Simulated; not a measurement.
# Simulated emission lines of HfO₂

HfO₂, orthorhombic, space group Pca2₁ (No. 29); a = 5.219 Å, b = 5.005 Å and c = 5.033 Å. Computed with r²SCAN (a plane-wave cutoff of 500 eV and 4 × 6 × 6 k-points); the density of states was taken on 8 × 8 × 8 k-points. Each emission line was made from the density of states around the emitting atom, broadened by 0.3 eV (Gaussian, full width), by the core hole's lifetime and by 0.03 eV more for each eV of depth, for the lifetime of the hole that is left in the band, without transition matrix elements; energies count from the valence-band top, not from the core level.

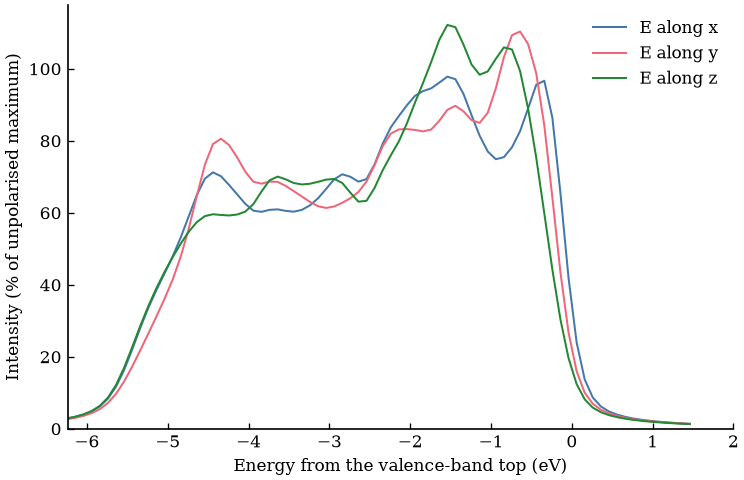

Peaks of over 60 % of a curve's maximum lie at −4.4, −3.6, −2.8, −1.5 and −0.3 eV with E along x; −4.3, −3.7, −2.0, −1.4 and −0.6 eV with E along y; −3.6, −2.9, −1.5 and −0.8 eV with E along z. The O K line shows p states of O, and light polarised along an axis picks the p orbitals that point along it. The difference between the curves is the anisotropy of these orbitals in the crystal.

The run has no spin–orbit coupling, which matters for Hf.

Run time: 52 s on 4 threads of AMD EPYC 9B45 (Zen 5), shared host (SCF, bands and DOS, r2SCAN, HfO2, 12 atoms, k-mesh 4×6×6, cutoff 500 eV, dense mesh 8×8×8).
